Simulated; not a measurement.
## CaO (Fm-3m): V_O, q = −1

Aim: the structure, spin and electronic states of V_O in CaO (Fm-3m) with charge −1. The model is a cell of 64 host atoms with 1 O taken out.

Calculated with an electronic-structure code; plane-wave PAW DFT, r2SCAN; relaxation and single points of a defect supercell at fixed charge in a uniform background.

### 1. The starting structure

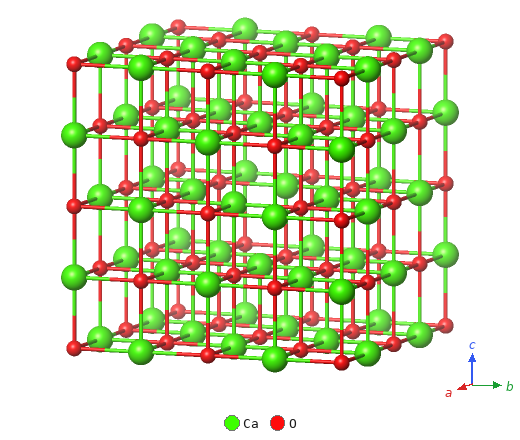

The cell as given, slightly off an axis (calcium green, oxygen red). Some periodic images of atoms are drawn too.

The cell holds 63 atoms: 32 Ca and 31 O. Its edges and angles: a = 9.591 Å, b = 9.591 Å, c = 9.591 Å, α = 90.0°, β = 90.0°, γ = 90.0°. It derives from CaO (space group Fm-3m). Nearest the centre at fractional (0.250, 0.500, 0.500): Ca28 at 2.40 Å, Ca56 at 2.40 Å, Ca25 at 2.40 Å, Ca12 at 2.40 Å, Ca19 at 2.40 Å, Ca27 at 2.40 Å, O30 at 3.39 Å, O61 at 3.39 Å. The cell carries charge −1.

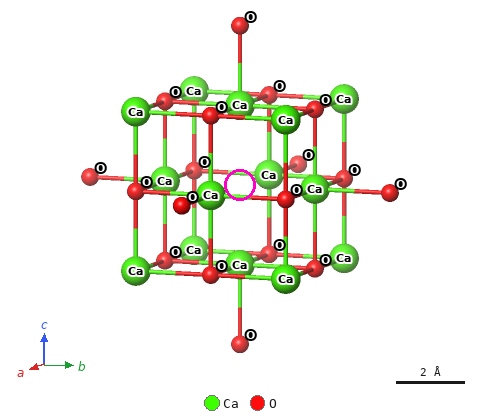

The atoms within 5 Å of the centre. A ring marks the centre wherever it is empty.

The host's dielectric constants go in as inputs: 3.85 for the electrons alone, 16.67 with the ions, computed on the host (DFPT, PBEsol, on the r2SCAN cell), and a cell off the functional's own equilibrium shifts the ionic part.

The cell's shortest repeat is 9.6 Å.

The total moment is held at 1 μB.

### 2. Relaxation, r2SCAN

Random displacements of about 0.05 Å break the site symmetry at the start, so that the relaxation can reach a distorted minimum if there is one. Forces are taken at one point at (¼, ¼, ¼). The cell holds 1 electron more than the neutral one, with a uniform background that keeps it neutral on the whole. The electron count is odd, so at least one spin is unpaired; this run locks the moment at 1 μB.

qm1_M1.relax/input.yaml

```yaml
crystal:
  lattice:
    - [9.59076955, 0.0, 0.0]
    - [0.0, 9.59076955, 0.0]
    - [0.0, 0.0, 9.59076955]
  atoms:
    - { symbol: Ca, position: [0.0, 0.0, 0.0] }
    - { symbol: Ca, position: [0.0, 0.25, 0.25] }
    - { symbol: Ca, position: [0.25, 0.0, 0.25] }
    - { symbol: Ca, position: [0.25, 0.25, 0.0] }
    - { symbol: O, position: [0.0, 0.0, 0.25] }
    - { symbol: O, position: [0.0, 0.25, 0.0] }
    - { symbol: O, position: [0.25, 0.0, 0.0] }
    - { symbol: O, position: [0.25, 0.25, 0.25] }
    - { symbol: Ca, position: [0.0, 0.0, 0.5] }
    - { symbol: Ca, position: [0.0, 0.25, 0.75] }
    - { symbol: Ca, position: [0.25, 0.0, 0.75] }
    - { symbol: Ca, position: [0.25, 0.25, 0.5] }
    - { symbol: O, position: [0.0, 0.0, 0.75] }
    - { symbol: O, position: [0.0, 0.25, 0.5] }
    - { symbol: O, position: [0.25, 0.0, 0.5] }
    - { symbol: O, position: [0.25, 0.25, 0.75] }
    - { symbol: Ca, position: [0.0, 0.5, 0.0] }
    - { symbol: Ca, position: [0.0, 0.75, 0.25] }
    - { symbol: Ca, position: [0.25, 0.5, 0.25] }
    - { symbol: Ca, position: [0.25, 0.75, 0.0] }
    - { symbol: O, position: [0.0, 0.5, 0.25] }
    - { symbol: O, position: [0.0, 0.75, 0.0] }
    - { symbol: O, position: [0.25, 0.5, 0.0] }
    - { symbol: O, position: [0.25, 0.75, 0.25] }
    - { symbol: Ca, position: [0.0, 0.5, 0.5] }
    - { symbol: Ca, position: [0.0, 0.75, 0.75] }
    - { symbol: Ca, position: [0.25, 0.5, 0.75] }
    - { symbol: Ca, position: [0.25, 0.75, 0.5] }
    - { symbol: O, position: [0.0, 0.5, 0.75] }
    - { symbol: O, position: [0.0, 0.75, 0.5] }
    - { symbol: O, position: [0.25, 0.75, 0.75] }
    - { symbol: Ca, position: [0.5, 0.0, 0.0] }
    - { symbol: Ca, position: [0.5, 0.25, 0.25] }
    - { symbol: Ca, position: [0.75, 0.0, 0.25] }
    - { symbol: Ca, position: [0.75, 0.25, 0.0] }
    - { symbol: O, position: [0.5, 0.0, 0.25] }
    - { symbol: O, position: [0.5, 0.25, 0.0] }
    - { symbol: O, position: [0.75, 0.0, 0.0] }
    - { symbol: O, position: [0.75, 0.25, 0.25] }
    - { symbol: Ca, position: [0.5, 0.0, 0.5] }
    - { symbol: Ca, position: [0.5, 0.25, 0.75] }
    - { symbol: Ca, position: [0.75, 0.0, 0.75] }
    - { symbol: Ca, position: [0.75, 0.25, 0.5] }
    - { symbol: O, position: [0.5, 0.0, 0.75] }
    - { symbol: O, position: [0.5, 0.25, 0.5] }
    - { symbol: O, position: [0.75, 0.0, 0.5] }
    - { symbol: O, position: [0.75, 0.25, 0.75] }
    - { symbol: Ca, position: [0.5, 0.5, 0.0] }
    - { symbol: Ca, position: [0.5, 0.75, 0.25] }
    - { symbol: Ca, position: [0.75, 0.5, 0.25] }
    - { symbol: Ca, position: [0.75, 0.75, 0.0] }
    - { symbol: O, position: [0.5, 0.5, 0.25] }
    - { symbol: O, position: [0.5, 0.75, 0.0] }
    - { symbol: O, position: [0.75, 0.5, 0.0] }
    - { symbol: O, position: [0.75, 0.75, 0.25] }
    - { symbol: Ca, position: [0.5, 0.5, 0.5] }
    - { symbol: Ca, position: [0.5, 0.75, 0.75] }
    - { symbol: Ca, position: [0.75, 0.5, 0.75] }
    - { symbol: Ca, position: [0.75, 0.75, 0.5] }
    - { symbol: O, position: [0.5, 0.5, 0.75] }
    - { symbol: O, position: [0.5, 0.75, 0.5] }
    - { symbol: O, position: [0.75, 0.5, 0.5] }
    - { symbol: O, position: [0.75, 0.75, 0.75] }
  host:
    repeats: [2, 2, 2]
    atoms:
      - { symbol: Ca, position: [0.0, 0.0, 0.0] }
      - { symbol: Ca, position: [0.0, 0.5, 0.5] }
      # ... 6 more atoms of the perfect host
total_charge: -1
basis:
  ecutwfc: 500
  xc_grid: 2
hamiltonian:
  xc: r2scan
  pseudopotentials: { kind: paw, paw: { folder: soft_1 } }
kpoints:
  mp_grid: { grid: [1, 1, 1], shift: [0.25, 0.25, 0.25] }
magnetization:
  spin_polarized: true
  initial_magnetization: 1
  spin_locking: { lock_magnetization: hard }
scf:
  occupations: { method: fixed }
  max_iter: 100
output:
  forces: true
  charged_corrections:
    epsilon: 3.85
    static_epsilon: 16.67
    defect_position: [0.25, 0.5, 0.5]
relax:
  f_tol: 0.02
  max_steps: 80
  random_displacement: { amplitude: 0.05, seed: 3882 }
checkpoint:
  write: "../qm1_M1.relax.run"
  compress: false
  write_wavefunctions: true
  write_every: 100000
```

Started as:

```sh
dft run input.yaml --threads 4 --pin off --max-ram 15073MiB --backend cpu --events-out ev --progress --plain --runs-dir out
```

Numbers of over 12 decimals in the logs are rounded to 6 here.

Output:

```text
[... repeated set-up lines and file paths are left out, and long positions are rounded to six places ...]
Warning: This run holds its total moment fixed (magnetization.spin_locking.lock_magnetization: hard) and mixes its density by anderson or broyden (scf.mixing.algorithm, typed or taken by auto). [...]
Engine: dft, aarch64-unknown-linux-gnu
Pseudopotentials: kind: paw
Pseudopotential: Ca, paw, valence charge 10, recommended cutoff 500 eV (meta_gga), soft_1/Ca.paw
Pseudopotential: O, paw, valence charge 6, recommended cutoff 500 eV (meta_gga), soft_1/O.paw
Functional definition: r2SCAN
  parameter k0 = 0.174
  parameter k1 = 0.065
  parameter a1 = 4.9479
  exchange = r2scan_x(k0 = k0, k1 = k1, a1 = a1)
  correlation = r2scan_c
Crystal: 63 atoms, lattice volume = 882.186 Å³
Basis set: ecut = 500 eV, 22335 PW (Γ), exchange–correlation on 144×144×144 points (8 copies of the dense FFT grid, shifted against one another)
Bands: 317, of which v1, the nominal top of the filled ones, is band 254 counted from 1 (253 counted from 0)
Symmetry: 1 space group operations
k-points: 1
Non-local potential: Ca, projectors of the file, l = 0: 3, l = 1: 2, l = 2: 2
Non-local potential: O, projectors of the file, l = 0: 2, l = 1: 2, l = 2: 1
PAW form: soft (Blöchl's): semilocal exchange-correlation on the pseudo side does not see the compensation charge
PAW frozen core: Ca, regenerated for the run's functional (the file was generated under x = pbe(κ = 0.804, μ = 0.219515), c = pbe(β = 0.066725))
PAW frozen core: O, regenerated for the run's functional (the file was generated under x = pbe(κ = 0.804, μ = 0.219515), c = pbe(β = 0.066725))
PAW one-centre angular grid: Ca, 302 points (default); XC on 160 Gauss nodes
PAW one-centre angular grid: O, 302 points (default); XC on 160 Gauss nodes
Initial density: superposition of atomic densities (chi_scale 0.1, normalization cell, long waves kept (reshape's long-wave potential 0.41 eV rms))
Starting moments: Σ|m| = 1 μB on 63 of 63 sites
Initial wavefunctions: pseudopotential atomic-orbital guess
Functional: x = r2scan, c = r2scan; τ floored in thin density (d = 2e-4 eV/Å³)
SCF iter   1: F=—  HF=-76032.799439 eV  |F-HF|=—  |Δ(HF+E_count)|=         —  Δρ=4.74e-2 (↑4.74e-2 ↓4.66e-2)  dr2=7.64e1  dr2_τ=3.82e-1  dr2_m=2.23e-2  M=1.000 μB ∫|m|=1.022 μB  β_m=1.20  ethr=3.10e-3  ⟨swp⟩=6.0  Hψ=1988  notcnv=0  defer=120
preconditioner: auto → Resta (q_TF=auto, 2.488 Å⁻¹)  ε∞=3.2  [insulator: Δε(μ)=0.144 eV  Ē_g=17.941 eV  n_scr=250 (ndim 8)  ℏωp=26.3 eV  f_vac=0.000  ε∞_Penn≈3.2]
spin=Collinear: Resta preconditioning applied to the charge; magnetization (m = ρ↑ − ρ↓) channel mixes plain (no charge-response kernel on spin).
SCF iter   2: F=—  HF=-76023.586095 eV  |F-HF|=—  |Δ(HF+E_count)|=    9.21e0  Δρ=1.81e-2 (↑1.81e-2 ↓1.81e-2)  dr2=1.38e1  dr2_τ=2.94e-1  dr2_m=2.74e-3  M=1.000 μB ∫|m|=1.090 μB  β_m=1.20  ethr=3.10e-3  ⟨swp⟩=4.0  Hψ=1423  notcnv=0  defer=122  κ⁻¹=1.0e0(r=1)
SCF iter   3: F=—  HF=-76023.168090 eV  |F-HF|=—  |Δ(HF+E_count)|=   4.18e-1  Δρ=1.15e-2 (↑1.15e-2 ↓1.15e-2)  dr2=5.55e0  dr2_τ=5.63e-2  dr2_m=1.00e-3  M=1.000 μB ∫|m|=1.143 μB  β_m=1.20  ethr=2.73e-3  ⟨swp⟩=3.0  Hψ=1103  notcnv=0  defer=120  κ⁻¹=3.3e-2(r=2)
SCF iter   4: F=—  HF=-76024.653836 eV  |F-HF|=—  |Δ(HF+E_count)|=    1.49e0  Δρ=4.93e-3 (↑4.93e-3 ↓4.88e-3)  dr2=8.21e-1  dr2_τ=1.10e-2  dr2_m=4.99e-4  M=1.000 μB ∫|m|=1.155 μB  β_m=1.20  ethr=1.10e-3  ⟨swp⟩=4.0  Hψ=1357  notcnv=0  defer=122  κ⁻¹=6.6e-3(r=3)
SCF iter   5: F=—  HF=-76024.879794 eV  |F-HF|=—  |Δ(HF+E_count)|=   2.26e-1  Δρ=2.81e-3 (↑2.76e-3 ↓2.81e-3)  dr2=1.96e-1  dr2_τ=3.99e-3  dr2_m=1.57e-4  M=1.000 μB ∫|m|=1.131 μB  β_m=1.20  ethr=1.62e-4  ⟨swp⟩=3.0  Hψ=1110  notcnv=0  defer=122  κ⁻¹=9.9e-4(r=4)
SCF iter   6: F=—  HF=-76024.937935 eV  |F-HF|=—  |Δ(HF+E_count)|=   5.81e-2  Δρ=7.67e-4 (↑7.48e-4 ↓7.67e-4)  dr2=1.35e-2  dr2_τ=2.74e-4  dr2_m=1.61e-4  M=1.000 μB ∫|m|=1.126 μB  β_m=1.20  ethr=3.86e-5  ⟨swp⟩=3.0  Hψ=814  notcnv=0  defer=123  κ⁻¹=8.9e-5(r=5)
SCF iter   7: F=—  HF=-76024.942533 eV  |F-HF|=—  |Δ(HF+E_count)|=   4.60e-3  Δρ=3.51e-4 (↑3.51e-4 ↓3.25e-4)  dr2=2.90e-3  dr2_τ=8.06e-5  dr2_m=3.80e-5  M=1.000 μB ∫|m|=1.133 μB  β_m=1.20  ethr=2.67e-6  ⟨swp⟩=2.0  Hψ=711  notcnv=0  defer=123  κ⁻¹=4.6e-5(r=6)
SCF iter   8: F=—  HF=-76024.946308 eV  |F-HF|=—  |Δ(HF+E_count)|=   3.78e-3  Δρ=1.59e-4 (↑1.57e-4 ↓1.59e-4)  dr2=4.01e-4  dr2_τ=2.02e-5  dr2_m=8.12e-6  M=1.000 μB ∫|m|=1.132 μB  β_m=1.20  ethr=5.72e-7  ⟨swp⟩=2.0  Hψ=1082  notcnv=0  defer=123  κ⁻¹=8.7e-6(r=7)
SCF iter   9: F=—  HF=-76024.946746 eV  |F-HF|=—  |Δ(HF+E_count)|=   4.38e-4  Δρ=9.71e-5 (↑9.71e-5 ↓9.64e-5)  dr2=1.36e-4  dr2_τ=7.08e-6  dr2_m=3.83e-7  M=1.000 μB ∫|m|=1.130 μB  β_m=1.20  ethr=7.91e-8  ⟨swp⟩=2.5  Hψ=708  notcnv=0  defer=123  κ⁻¹=7.2e-7(r=8)
SCF iter  10: F=—  HF=-76024.946887 eV  |F-HF|=—  |Δ(HF+E_count)|=   1.40e-4  Δρ=2.98e-5 (↑2.89e-5 ↓2.98e-5)  dr2=1.60e-5  dr2_τ=4.86e-7  dr2_m=2.65e-7  M=1.000 μB ∫|m|=1.127 μB  β_m=1.20  ethr=2.68e-8  ⟨swp⟩=3.0  Hψ=1028  notcnv=0  defer=123  κ⁻¹=1.2e-6(r=8)
SCF iter  11: F=-76024.946897 eV  HF=-76024.946896 eV  |F-HF|=1.38e-6  |Δ(HF+E_count)|=   9.23e-6  Δρ=7.92e-6 (↑6.93e-6 ↓7.92e-6)  dr2=1.87e-6  dr2_τ=2.35e-8  dr2_m=4.44e-8  M=1.000 μB ∫|m|=1.127 μB  ethr=1.97e-9  ⟨swp⟩=4.0  Hψ=1578  notcnv=0
SCF 1 converged in 11 iterations: F = -76024.946897 eV  dr2 = 1.87e-6
  greatest PAW one-centre occupation: 0.995 electrons in one spin orbital (limit 2), on the Ca atom at site 18 (counted from 0), in its partial waves of l = 0
relax step   1: F+E_penalty+E_count = -76024.94689720 eV  Δ(F+E_penalty+E_count) = +0.000e0 eV  max|allowed force component| = 8.205e-1 eV/Å  Δτ_max = 0.0000 Å  (11 SCF iters, dr2 threshold 1.00e-5 eV, accepted)
[... the SCF cycles and remarks between the steps are left out from here to the last step ...]
relax step   2: F+E_penalty+E_count = -76024.81685130 eV  Δ(F+E_penalty+E_count) = +1.300e-1 eV  max|allowed force component| = 1.250e0 eV/Å  Δτ_max = 0.1948 Å  (9 SCF iters, dr2 threshold 4.21e-5 eV, rejected (line search))
relax step   3: F+E_penalty+E_count = -76025.74642321 eV  Δ(F+E_penalty+E_count) = -7.995e-1 eV  max|allowed force component| = 5.687e-2 eV/Å  Δτ_max = 0.0907 Å  (12 SCF iters, accepted)
SCF iter   1: F=—  HF=-76025.742493 eV  |F-HF|=—  |Δ(HF+E_count)|=         —  Δρ=2.88e-4 (↑2.88e-4 ↓2.78e-4)  dr2=2.02e-3  dr2_τ=8.04e-3  dr2_m=2.79e-6  M=1.000 μB ∫|m|=1.126 μB  β_m=1.20  ethr=7.66e-6  ⟨swp⟩=5.0  Hψ=1259  notcnv=0  defer=123
SCF iter   2: F=—  HF=-76025.746969 eV  |F-HF|=—  |Δ(HF+E_count)|=   4.48e-3  Δρ=1.77e-4 (↑1.76e-4 ↓1.77e-4)  dr2=8.56e-4  dr2_τ=1.87e-5  dr2_m=9.43e-8  M=1.000 μB ∫|m|=1.126 μB  β_m=1.20  ethr=3.99e-7  ⟨swp⟩=2.0  Hψ=1189  notcnv=0  defer=123  κ⁻¹=1.0e0(r=1)
SCF iter   3: F=—  HF=-76025.746809 eV  |F-HF|=—  |Δ(HF+E_count)|=   1.60e-4  Δρ=9.28e-5 (↑9.28e-5 ↓9.21e-5)  dr2=2.10e-4  dr2_τ=5.33e-6  dr2_m=3.89e-8  M=1.000 μB ∫|m|=1.126 μB  β_m=1.20  ethr=1.69e-7  ⟨swp⟩=2.0  Hψ=839  notcnv=0  defer=122  κ⁻¹=2.8e-2(r=2)
SCF iter   4: F=—  HF=-76025.746851 eV  |F-HF|=—  |Δ(HF+E_count)|=   4.15e-5  Δρ=3.21e-5 (↑3.21e-5 ↓3.17e-5)  dr2=2.46e-5  dr2_τ=6.19e-7  dr2_m=8.56e-9  M=1.000 μB ∫|m|=1.126 μB  β_m=1.20  ethr=4.15e-8  ⟨swp⟩=2.0  Hψ=905  notcnv=0  defer=116  κ⁻¹=6.1e-4(r=3)
SCF iter   5: F=—  HF=-76025.748269 eV  |F-HF|=—  |Δ(HF+E_count)|=   1.42e-3  Δρ=1.18e-5 (↑1.12e-5 ↓1.18e-5)  dr2=4.26e-6  dr2_τ=8.31e-8  dr2_m=9.67e-9  M=1.000 μB ∫|m|=1.126 μB  β_m=1.20  ethr=4.84e-9  ⟨swp⟩=2.0  Hψ=699  notcnv=0  defer=116  κ⁻¹=1.7e-4(r=4)
SCF iter   6: F=—  HF=-76025.748269 eV  |F-HF|=—  |Δ(HF+E_count)|=   7.59e-7  Δρ=4.47e-6 (↑4.33e-6 ↓4.47e-6)  dr2=4.54e-7  dr2_τ=1.25e-8  dr2_m=3.19e-9  M=1.000 μB ∫|m|=1.126 μB  β_m=1.20  ethr=8.40e-10  ⟨swp⟩=2.0  Hψ=954  notcnv=0  defer=116  κ⁻¹=2.7e-5(r=5)
SCF iter   7: F=—  HF=-76025.748270 eV  |F-HF|=—  |Δ(HF+E_count)|=   1.77e-7  Δρ=2.81e-6 (↑2.81e-6 ↓2.74e-6)  dr2=1.26e-7  dr2_τ=4.64e-9  dr2_m=7.83e-10  M=1.000 μB ∫|m|=1.126 μB  β_m=1.20  ethr=1.97e-11  ⟨swp⟩=4.0  Hψ=1659  notcnv=0  κ⁻¹=7.1e-6(r=6)
SCF iter   8: F=-76025.748270 eV  HF=-76025.748270 eV  |F-HF|=1.08e-8  |Δ(HF+E_count)|=   6.85e-8  Δρ=1.05e-6 (↑1.04e-6 ↓1.05e-6)  dr2=1.50e-8  dr2_τ=6.01e-10  dr2_m=2.64e-10  M=1.000 μB ∫|m|=1.126 μB  ethr=1.97e-11  ⟨swp⟩=3.0  Hψ=1532  notcnv=0
SCF 4 converged in 8 iterations: F = -76025.748270 eV  dr2 = 1.50e-8
relax step   4: F+E_penalty+E_count = -76025.74826962 eV  Δ(F+E_penalty+E_count) = -1.846e-3 eV  max|allowed force component| = 1.460e-2 eV/Å  Δτ_max = 0.0074 Å  (8 SCF iters, accepted)
NSCF: frozen V_eff on 1 k-points
the search or the solves at the SCF's close seem to have found levels that the self-consistency loop had missed (the run counts 2). By its estimate they hold under 1e-12 electrons; where the run keeps them, the occupations were computed again with them
iter 1 solved again at ethr=2.96e-12 eV; its pass at ethr=3.10e-3 eV (dr2=1.50e-8 eV) is discarded
SCF iter   1: F=—  HF=-76025.748270 eV  |F-HF|=—  |Δ(HF+E_count)|=         —  Δρ=1.05e-6 (↑1.04e-6 ↓1.05e-6)  dr2=1.49e-8  dr2_τ=6.02e-10  dr2_m=2.64e-10  M=1.000 μB ∫|m|=1.126 μB  β_m=1.20  ethr=2.96e-12  ⟨swp⟩=3.0  Hψ=2284  notcnv=0
SCF iter   2: F=-76025.748270 eV  HF=-76025.748270 eV  |F-HF|=6.64e-9  |Δ(HF+E_count)|=   5.70e-9  Δρ=7.57e-7 (↑7.54e-7 ↓7.57e-7)  dr2=8.34e-9  dr2_τ=3.48e-10  dr2_m=1.30e-11  M=1.000 μB ∫|m|=1.126 μB  ethr=2.95e-12  ⟨swp⟩=3.0  Hψ=1133  notcnv=0
SCF 5 converged in 2 iterations: F = -76025.748270 eV  dr2 = 8.34e-9
NSCF: frozen V_eff on 1 k-points
the band table was solved once a step of the walk had ended and its energy, with any forces and stress, was formed, with the checks that follow a solve (1875 applications of the Hamiltonian). They found nothing against the state; [...]
SCF converged after 2 iterations
Stability not checked: this state was not tested for a lower state beside it, because the mixer in use, unlike msr1, does not test its closes by its own steps (another_mixer; see scf.mixing.algorithm and scf.lower_state_search)
Magnetization: 1.0000 μB (254.0000 up, 253.0000 down)
Absolute magnetization: 1.1289 μB (∫|ρ↑−ρ↓|, with the PAW one-centre terms)
Spin contamination: 0.0016 ħ² per cell (⟨S²⟩ above its minimum at these occupations)
Per-site moments (μB) at R_I (Å): [(0.010352, 0.988409), (0.012450, 0.987954), (0.011951, 0.982910), [... 60 left out ...]
Free energy (F): -76025.748270 eV
Harris-Foulkes:  -76025.748270 eV  (|F-HF|=6.64e-9)
Internal energy: -76025.748270 eV  (E = F + TS)
E sigma→0 (E₀):  -76025.748270 eV
Fermi energy:    11.939549 (↑ 11.939549, ↓ 10.603166) eV
--- Per-component energies (eV) ---
  E_band       = -3646.867555
  E_kinetic    = 13505.955803
  E_local      = -28676.613861  (includes V_loc(G=0)·N_el)
  E_nonlocal   = 4473.345144
  E_hartree    = 9574.097298
  E_xc         = -6341.707377
  E_vxc        = -9028.542075  (∫ρ·V_xc dr)
  E_paw        = -32983.230690  (= ΣΔE_a)
  E_vpaw       = -3622.795598  (= ΣTr[D̂ρ^β])
  E_aug_tail   = 0.008283  (compensation charges beyond the density's cutoff)
  E_vtau       = 553.579995  (kinetic-family band-sum trace: ∫τ·v_τ [+ j·A + Jᵃ·Aᵃ] dr)
  E_ewald      = -35569.551400
  E_core_change = -8.051472  (= ΣΔE_core)
  E_smearing   = -0.000000  (= −TS)
  E_closure    = -0.000000  (closes the sum)
  E_deformation_potential = -19.207429  (in the stress; not in F)
  Σ components = -76025.748270   (vs F -76025.748270, Δ=0.00e0)
--- Forces (eV/Å), atoms counted from 1 ---
  atom   1  Ca     0.00012269     0.00154987     0.00124382
  atom   2  Ca     0.00297385     0.00707678     0.00645546
  [... 9 atoms left out ...]
  atom  12  Ca    -0.00092082    -0.00244098     0.00065487
  [... 6 atoms left out ...]
  atom  19  Ca    -0.00351333     0.00981702    -0.00278851
  [... 4 atoms left out ...]
  atom  24  O     -0.01142024     0.00500163    -0.00487535
  atom  25  Ca    -0.00341543    -0.00607984     0.00139603
  [... 1 atom left out ...]
  atom  27  Ca    -0.00540197     0.00267973     0.00341238
  atom  28  Ca     0.01638572     0.00276597    -0.00418295
  atom  29  O     -0.00196310    -0.00786478    -0.00699359
  atom  30  O      0.01240542    -0.00903882    -0.01211827
  atom  31  O      0.01115097    -0.00425168    -0.00620349
  [... 24 atoms left out ...]
  atom  56  Ca    -0.00046216     0.01046297     0.00597680
  [... 7 atoms left out ...]
  max |Σ_I F_I| component: 1.71e-1 eV/Å
--- Charged-cell corrections in eV (Makov–Payne, q = -1.000 e, ε = 16.670) ---
  F (periodic)     = -76025.748270  (uncorrected; the corrections below are reported, never added to it)
  E_corr1          = +0.127773  (monopole, q²α_M/2εL)
  F Makov-Payne    = -76025.620497  (F + E_corr1; no measured alignment; for a localised charge, not one spread in a band: unchecked)
  no potential alignment in this run, which stands beside a crystal: run the host's input off dft write-host-input, and read the two finished runs by dft place-levels (neither reads a slab, a wire or a sheet, whose cell leaves a vacuum)
--- Band table (eV) ---
  k-point 0 ↑: bands = ["-31.6653", "-31.6308", "-31.6298", "-31.6295", [... 309 left out ...] "15.5056", "15.5338", "15.5341", "15.5438"]
  k-point 0 ↓: bands = ["-31.6491", "-31.6141", "-31.6136", "-31.6133", [... 309 left out ...] "15.5367", "15.5605", "15.5715", "15.5717"]
--- Relaxed structure (4 steps of the walk, 3 accepted, 0 SCFs on fresh bases) ---
  F+E_penalty+E_count = -76025.74826962 eV   max|allowed force component| = 1.460e-2 eV/Å
  atoms:
    - { symbol: Ca, position: [-0.000474, -0.000445, -3.038138366493968e-5] }
    - { symbol: Ca, position: [0.000224, 0.250011, 0.250464] }
    [... 9 atoms left out ...]
    - { symbol: Ca, position: [0.249628, 0.244074, 0.499898] }
    [... 6 atoms left out ...]
    - { symbol: Ca, position: [0.249707, 0.499339, 0.244643] }
    [... 4 atoms left out ...]
    - { symbol: O, position: [0.249853, 0.750320, 0.249225] }
    - { symbol: Ca, position: [-0.005708, 0.499560, 0.499909] }
    [... 1 atom left out ...]
    - { symbol: Ca, position: [0.249903, 0.499657, 0.755401] }
    - { symbol: Ca, position: [0.249628, 0.754882, 0.500176] }
    - { symbol: O, position: [-0.001114, 0.499723, 0.751008] }
    - { symbol: O, position: [-0.001412, 0.750602, 0.500207] }
    - { symbol: O, position: [0.249151, 0.751001, 0.751500] }
    [... 24 atoms left out ...]
    - { symbol: Ca, position: [0.505120, 0.499562, 0.500030] }
    [... 7 atoms left out ...]
```

Wall time 3.8 min (4 threads of Arm Neoverse V2, shared host); peak memory 4 GiB.

[end of part 1 of 2]

[Logs are printed without paths, hosts, clocks, repeated set-up lines and the standing remarks that a program may print on its own settings, such as how far it seeks lower states.]

[Hosts, paths, dates, database ids (printed as entryN), source tags and the programs' standing remarks are cut or masked in the printed files.]

[A defect's name tells the site on which it was built; relaxed atoms can leave that site.]

[For some hosts the program warned that the k-mesh of the response run may be too coarse for force constants and the static dielectric constant; such warnings are not shown here.]
